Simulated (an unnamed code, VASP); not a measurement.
# Cross-check of ZnS between VASP and the unnamed code, part 2 of 2

Wanted: the spread between two codes on one cell, functional and k mesh.  Valence electrons are named where the data sets of a main pair hold unlike numbers.

VASP 6.6.1 and the unnamed code.

So far: Starting point; VASP: band structure, PBE-EpsX with an exact-exchange share of 0.167.

The database entry behind the starting cell differs from later determinations by our own check (about 0.1 % short), so it need not match the best structure at ambient conditions.

## (3) the unnamed code: band structure, PBE-EpsX with an exact-exchange share of 0.167

Level of this step: the unnamed code beside VASP: Kohn-Sham DFT, plane waves, PBE-EpsX (unnamed code).

The unnamed code runs on its default PAW (the set named soft_2) files.

The same cell, functional, mesh and smearing now go to the unnamed code, which takes its cutoff from its data sets.

input.yaml reads:

```yaml
crystal:
  lattice:
    - [0.0, 2.702, 2.702]
    - [2.702, 0.0, 2.702]
    - [2.702, 2.702, 0.0]
  atoms:
    - { symbol: Zn, position: [0.25, 0.25, 0.25] }
    - { symbol: S, position: [0.0, 0.0, 0.0] }
hamiltonian:
  xc: { exchange: pbe, correlation: pbe, exx: { coeff: 0.167 } }
  pseudopotentials: { kind: paw }
kpoints:
  mp_grid: { grid: [5, 5, 5] }
  band_path:
    path:
      - [0.0, 0.0, 0.0]
      - [0.5, 0.0, 0.5]
      - [0.5, 0.2, 0.7]
      - [0.4, 0.35, 0.75]
      - [0.15, 0.15, 0.3]
      - [0.2, 0.2, 0.2]
      - [0.55, 0.4, 0.55]
      - [0.6, 0.25, 0.65]
      - [0.5, 0.25, 0.75]
      - [0.5, 0.5, 0.5]
      - [0.375, 0.375, 0.75]
      - [0.5, 0.0, 0.5]
    npoints: 1
scf:
  occupations: { method: gaussian, width: 0.02 }
  n_extra_bands: 7
output:
  forces: true
  stress: true
  eigenvalues: true
```

The run is started by

```sh
> dft run input.yaml --threads 4 --pin off --max-ram 9216MiB --backend cpu --events-out ev --progress --plain --runs-dir out
```

Numbers of over 12 decimals in the logs are rounded to 6 here.

What it wrote:

```text
Warning: output.stress: scf.convergence.dr2_threshold = 1e-7 eV (the SCF's general default) is looser than the 2e-10 eV advised for a printed stress (1e-10 eV for each atom of the cell: 2). What an SCF threshold leaves in a stress goes as its square root, and in the free energy as the threshold itself, and one threshold admits the most on a small cell: [figures from the program's tests cut] Set scf.convergence.dr2_threshold to 2e-10 eV or tighter. The threshold is an SCF's pass mark: one that does not reach it within its budget of iterations ends unconverged, or closes short of it on a stop that the run arms, and scf.convergence.dr2_threshold's page says what that costs each kind of run
Warning: output.stress: scf.exx.energy_threshold = 1e-6 eV is looser than the 2e-8 eV advised for a stress under a hybrid functional (1e-8 eV for each atom of the cell: 2). Every SCF of the exchange loop can meet its threshold on dr2 while the loop round them stops early: no threshold on dr2 bounds what that leaves in the stress. Set scf.exx.energy_threshold to 2e-8 eV or tighter. The threshold is the loop's pass mark: a loop that does not reach it within its budget of cycles ends unconverged, and scf.exx.energy_threshold's page has the law
scf.n_extra_bands = 7 over 9 filled bands (N_el = 18.0): the run solves 16 bands
Engine: dft, aarch64-unknown-linux-gnu
Pseudopotentials: kind: paw
Pseudopotential: Zn, paw, valence charge 12, recommended cutoff 420 eV (normal), Zn.paw
Pseudopotential: S, paw, valence charge 6, recommended cutoff 420 eV (normal), S.paw
Functional definition: unnamed
  parameter a_1 = 0.167
  exchange = (1 - a_1)*pbe_x + a_1*exact_x
  correlation = pbe_c
Crystal: 2 atoms, lattice volume = 39.454 Å³
Basis set: ecut = 420 eV, 749 PW (Γ), exchange–correlation on 54×54×54 points (8 copies of the dense FFT grid, shifted against one another)
Bands: 16, of which v1, the nominal top of the filled ones, is band 9 counted from 1 (8 counted from 0)
Symmetry: 24 space group operations
Space group: F-43m (ITA 216), of the structure as read, at distance tolerance 3.4e-5 Å
k-points: 10 of 125 (time reversal used)
Non-local potential: Zn, projectors of the file, l = 0: 2, l = 1: 2, l = 2: 3, l = 3: 1
Non-local potential: S, projectors of the file, l = 0: 2, l = 1: 2, l = 2: 2
PAW form: soft (Blöchl's): semilocal exchange-correlation on the pseudo side does not see the compensation charge
PAW frozen core: Zn, regenerated for the run's functional, and the local potential with it (the file was generated under x = pbe(κ = 0.804, μ = 0.219515), c = pbe(β = 0.066725))
PAW frozen core: S, regenerated for the run's functional, and the local potential with it (the file was generated under x = pbe(κ = 0.804, μ = 0.219515), c = pbe(β = 0.066725))
PAW one-centre angular grid: Zn, 590 points (default); XC on 64 Gauss nodes
PAW one-centre angular grid: S, 110 points (default); XC on 64 Gauss nodes
Initial density: superposition of atomic densities (neutral atoms: chi_scale 0, normalization atom), corrected by the library's trained network
Initial wavefunctions: pseudopotential atomic-orbital guess
Functional: x = pbe(κ = 0.804, μ = 0.219515), c = pbe(β = 0.066725), warm-up for x = 0.833 pbe(κ = 0.804, μ = 0.219515) + 0.167 exact, c = pbe(β = 0.066725)
SCF iter   1: F=—  HF=-4222.719032 eV  |F-HF|=—  |Δ(HF+E_count)|=         —  Δρ=1.10e-3  dr2=4.94e-4  ethr=1.77e-3  ⟨swp⟩=10.3  Hψ=845  notcnv=0
preconditioner: auto → none  [insulator: Δε(μ)=2.106 eV  Ē_g=14.776 eV  σ=0.020 eV  W_gap=1.00  n_scr=14 (ndim 8)  ℏωp=25.1 eV  f_vac=0.026  D(μ)=0.00/eV (n_scr^D=0)]
SCF iter   2: F=-4222.718582 eV  HF=-4222.718862 eV  |F-HF|=2.80e-4  |Δ(HF+E_count)|=   1.70e-4  Δρ=9.63e-4  dr2=2.31e-4  ethr=2.75e-6  ⟨swp⟩=4.7  Hψ=528  notcnv=0  defer=1
SCF 1 stopped early in 2 iterations: F = -4222.718582 eV  dr2 = 2.31e-4
  greatest PAW one-centre occupation: 0.983 electrons in one spin orbital (limit 2), on the Zn atom at site 0 (counted from 0), in its partial waves of l = 2
Initial density: handed on by an earlier stage of this run
Initial wavefunctions: those handed on with the density
Functional: x = 0.833 pbe(κ = 0.804, μ = 0.219515) + 0.167 exact, c = pbe(β = 0.066725)
Frozen-core exchange: fock
SCF iter   1: F=—  HF=-4223.335062 eV  |F-HF|=—  |Δ(HF+E_count)|=         —  Δρ=1.39e-2  dr2=3.93e-2  ethr=1.28e-5  ⟨swp⟩=5.5  Hψ=697  notcnv=0
preconditioner: auto → none  [insulator: Δε(μ)=3.362 eV  Ē_g=17.100 eV  σ=0.020 eV  W_gap=1.00  n_scr=14 (ndim 8)  ℏωp=25.1 eV  f_vac=0.026  D(μ)=0.00/eV (n_scr^D=0)]
SCF iter   2: F=—  HF=-4223.325980 eV  |F-HF|=—  |Δ(HF+E_count)|=   9.08e-3  Δρ=2.34e-3  dr2=2.93e-3  ethr=1.28e-5  ⟨swp⟩=4.2  Hψ=565  notcnv=0
SCF iter   3: F=—  HF=-4223.326961 eV  |F-HF|=—  |Δ(HF+E_count)|=   9.81e-4  Δρ=3.12e-3  dr2=1.83e-3  ethr=1.28e-5  ⟨swp⟩=4.1  Hψ=487  notcnv=0
SCF iter   4: F=—  HF=-4223.326807 eV  |F-HF|=—  |Δ(HF+E_count)|=   1.54e-4  Δρ=1.41e-3  dr2=5.32e-4  ethr=9.00e-6  ⟨swp⟩=2.0  Hψ=251  notcnv=0
iter 5 solved again at ethr=2.97e-8 eV; its pass at ethr=1.81e-6 eV (dr2=5.35e-6 eV) is discarded
SCF iter   5: F=—  HF=-4223.326800 eV  |F-HF|=—  |Δ(HF+E_count)|=   6.83e-6  Δρ=1.82e-4  dr2=3.26e-5  ethr=2.97e-8  ⟨swp⟩=4.0  Hψ=635  notcnv=0
eigensolver tolerance schedule calibrated: the retry pair's looser diagonalisation under-reported the residual by θ = 0.46 (0.26/decade); ethr = c·dr2/N_el runs at the constant in force after the calibration composes with the one it found (an armed cap, an earlier calibration), c = 1.5e-2
SCF iter   6: F=—  HF=-4223.327142 eV  |F-HF|=—  |Δ(HF+E_count)|=   3.42e-4  Δρ=4.12e-4  dr2=3.42e-5  ethr=8.29e-9  ⟨swp⟩=5.0  Hψ=532  notcnv=0
SCF iter   7: F=-4223.327121 eV  HF=-4223.327121 eV  |F-HF|=5.14e-9  |Δ(HF+E_count)|=   2.05e-5  Δρ=1.73e-5  dr2=2.64e-7  ethr=8.29e-9  ⟨swp⟩=4.0  Hψ=423  notcnv=0
SCF 2 stopped early in 7 iterations: F = -4223.327121 eV  dr2 = 2.64e-7
  greatest PAW one-centre occupation: 0.985 electrons in one spin orbital (limit 2), on the Zn atom at site 0 (counted from 0), in its partial waves of l = 2
hybrid outer 1: dexx = +4.221e-3 eV, tail = 8.52e-6 eV
Frozen-core exchange: fock
SCF iter   1: F=—  HF=-4223.326960 eV  |F-HF|=—  |Δ(HF+E_count)|=         —  Δρ=2.91e-5  dr2=4.27e-7  ethr=2.37e-7  ⟨swp⟩=4.3  Hψ=355  notcnv=0
preconditioner: auto → none  [insulator: Δε(μ)=3.370 eV  Ē_g=16.928 eV  σ=0.020 eV  W_gap=1.00  n_scr=14 (ndim 8)  ℏωp=25.1 eV  f_vac=0.027  D(μ)=0.00/eV (n_scr^D=0)]
SCF iter   2: F=—  HF=-4223.326960 eV  |F-HF|=—  |Δ(HF+E_count)|=   3.45e-8  Δρ=1.22e-5  dr2=4.35e-8  ethr=3.26e-10  ⟨swp⟩=4.0  Hψ=425  notcnv=0
SCF iter   3: F=—  HF=-4223.326960 eV  |F-HF|=—  |Δ(HF+E_count)|=   1.49e-7  Δρ=7.43e-6  dr2=1.60e-8  ethr=1.87e-11  ⟨swp⟩=4.2  Hψ=438  notcnv=0  defer=2
SCF iter   4: F=-4223.326960 eV  HF=-4223.326960 eV  |F-HF|=1.72e-10  |Δ(HF+E_count)|=   3.06e-9  Δρ=1.06e-6  dr2=5.02e-10  ethr=1.20e-11  ⟨swp⟩=4.0  Hψ=389  notcnv=0
SCF 3 converged in 4 iterations: F = -4223.326960 eV  dr2 = 5.02e-10
  Residual-converged pass: ⟨swp⟩=2.0  Hψ=203  notcnv=0  max |occ|·‖R‖ = 2.2e-6 eV (tolerance 2.4e-6 eV)  dr2=5.03e-10  dr2_onsite=8.93e-10  max |Δocc| = 0.0e0
hybrid outer 2: dexx = +1.522e-7 eV, tail = 4.25e-9 eV, Δε = 1.42e-3 eV (about 4.19e-5 eV left of the loop's levels)
NSCF: frozen V_eff on 12 k-points
hybrid SCF converged: 2 outer / 11 inner (+2 warm-up), last move |dexx| = 1.52e-7 eV, tail = 4.25e-9 eV
Stability not checked: this state was not tested for a lower state beside it, because the functional holds exact exchange (a hybrid, or Hartree-Fock), whose exchange loop this test does not read (fock_operator; see scf.lower_state_search)
Free energy (F): -4223.326960 eV
Frozen-core exchange: fock
Harris-Foulkes:  -4223.326960 eV  (|F-HF|=1.72e-10)
Internal energy: -4223.326960 eV  (E = F + TS)
E sigma→0 (E₀):  -4223.326960 eV
Fermi energy:    6.742104 eV
--- Per-component energies (eV) ---
  E_band       = -21.266921
  E_kinetic    = 238.090186
  E_local      = -2047.705766  (includes V_loc(G=0)·N_el)
  E_nonlocal   = 645.876053
  E_hartree    = 859.491506
  E_xc         = -197.890698
  E_vxc        = -118.167435  (∫ρ·V_xc dr)
  E_exx        = -40.445201  (= α·E_x^exact, valence–valence)
  E_paw        = -2427.700229  (= ΣΔE_a)
  E_vpaw       = -377.452679  (= ΣTr[D̂ρ^β])
  E_aug_tail   = -0.000364  (compensation charges beyond the density's cutoff)
  E_ewald      = -1253.379294
  E_core_change = 0.336846  (= ΣΔE_core)
  E_smearing   = -0.000000  (= −TS)
  E_closure    = 0.000000  (closes the sum)
  Σ components = -4223.326960   (vs F -4223.326960, Δ=0.00e0)
--- Forces (eV/Å), atoms counted from 1 ---
  atom   1  Zn    -0.00000000     0.00000000     0.00000000
  atom   2  S      0.00000000     0.00000000    -0.00000000
  max |Σ_I F_I| component: 1.11e-16 eV/Å
--- Stress (GPa, compression-positive) ---
        1.024540       0.000000      -0.000000
       -0.000000       1.024540       0.000000
        0.000000       0.000000       1.024540
  P = ⅓ Tr σ = 1.0245 GPa (10.245 kbar)
--- Band table (eV; the first three rows and the last of 10) ---
  k-point 0: bands = [... 5 lower, -1.8964, 5.0567, 5.0567, 5.0567, 8.4274, 12.7870, 12.7870, 12.7870, ... 3 higher]
  k-point 1: bands = [... 5 lower, -1.8980, 2.7928, 4.7087, 4.7087, 9.7286, 12.9199, 13.3192, 13.3192, ... 3 higher]
  k-point 2: bands = [... 5 lower, -1.8777, 0.1038, 4.2256, 4.2256, 9.7165, 13.3614, 13.3614, 14.9204, ... 3 higher]
  k-point 9: bands = [... 5 lower, -1.6033, 0.3817, 2.0821, 2.9165, 11.7554, 12.1814, 13.5678, 16.3469, ... 3 higher]
```

Run time: 19 s. Hardware: 4 threads of Arm Neoverse V1, shared host; peak memory 0.76 GiB.

## (4) Differences

Known differences besides the potentials themselves: exact exchange at q = 0 is treated differently, which shows on coarse meshes; VASP keeps PBE cores, the unnamed code makes them for the functional; the cutoff is 420 eV in the unnamed code and 400 eV in VASP; VASP takes a coarser grid for exact exchange (PRECFOCK = Fast). Total energies have different zeros and are not compared.

The two programs side by side:

| quantity | unnamed code | VASP | difference |
| --- | --- | --- | --- |
| gap over the path points (eV) | 3.371 | 3.370 | 0.000 |

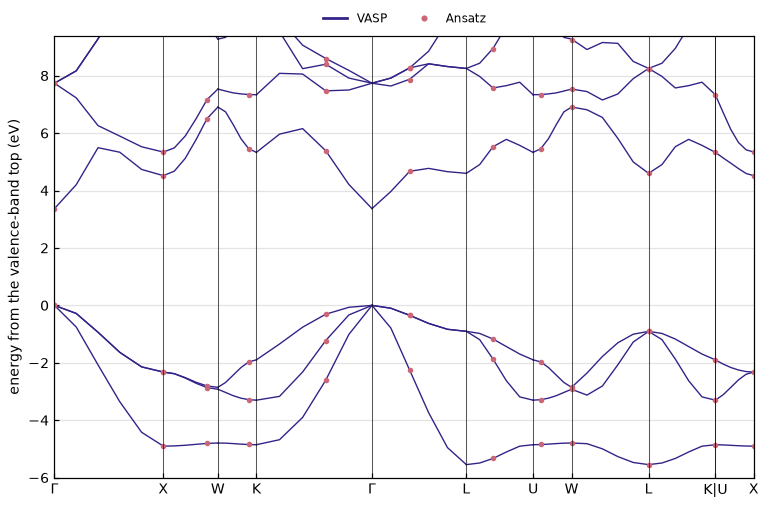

Bands from VASP (lines) and levels from the unnamed code (dots). Dots without a line are higher empty bands that the VASP plot leaves out.

Levels at points of the path, from each program's valence-band top (eV; 4 filled, then empty):

| k (reciprocal lattice) | unnamed code | VASP |
| --- | --- | --- |
| 0.000 0.000 0.000 | -6.95 0.00 0.00 0.00 3.37 7.73 7.73 | -6.91 0.00 0.00 0.00 3.37 7.74 7.74 |
| 0.500 0.000 0.500 | -6.70 -4.91 -2.32 -2.32 4.52 5.34 12.51 | -6.66 -4.90 -2.32 -2.32 4.52 5.34 12.52 |
| 0.500 0.200 0.700 | -6.54 -4.80 -2.87 -2.80 6.50 7.17 9.77 | -6.50 -4.81 -2.86 -2.81 6.50 7.17 9.79 |
| 0.400 0.350 0.750 | -6.57 -4.84 -3.28 -1.97 5.46 7.34 10.56 | -6.53 -4.85 -3.28 -1.97 5.46 7.34 10.59 |
| 0.150 0.150 0.300 | -6.94 -2.61 -1.23 -0.31 5.39 7.46 8.39 | -6.89 -2.60 -1.22 -0.31 5.39 7.47 8.40 |
| 0.200 0.200 0.200 | -6.96 -2.26 -0.35 -0.35 4.67 7.86 8.26 | -6.91 -2.26 -0.35 -0.35 4.67 7.88 8.27 |
| 0.550 0.400 0.550 | -6.68 -5.33 -1.87 -1.17 5.53 7.56 8.93 | -6.64 -5.33 -1.87 -1.17 5.53 7.57 8.95 |
| 0.600 0.250 0.650 | -6.57 -4.84 -3.28 -1.97 5.46 7.34 10.56 | -6.53 -4.85 -3.28 -1.97 5.46 7.34 10.59 |
| 0.500 0.250 0.750 | -6.53 -4.79 -2.92 -2.85 6.90 7.53 9.26 | -6.48 -4.79 -2.92 -2.85 6.91 7.53 9.27 |
| 0.500 0.500 0.500 | -6.73 -5.54 -0.90 -0.90 4.60 8.24 8.24 | -6.69 -5.55 -0.90 -0.90 4.60 8.25 8.25 |

Among the levels compared at these points, filled levels agree within 43 meV and empty ones within 38 meV.

## (5) What came out

```
largest difference of a filled level at the path points (band structure, PBE-EpsX with an exact-exchange share of 0.167) : 43 meV
```

In words: The largest difference of a filled level at the path points is 43 meV (band structure, PBE-EpsX with an exact-exchange share of 0.167), within the 80 meV picked in this series as the mark of a large difference. Such differences can come from data sets, numerical settings and the points named under the comparisons, not from the functional's error against experiment.

[Lines on the potential files, build, host, timing and source positions are cut from VASP's logs without a mark.]

[Logs are printed without paths, hosts, clocks, repeated set-up lines and the standing remarks that a program may print on its own settings, such as how far it seeks lower states.]

[Hosts, paths, dates, database ids (printed as entryN), source tags and the programs' standing remarks are cut or masked in the printed files.]
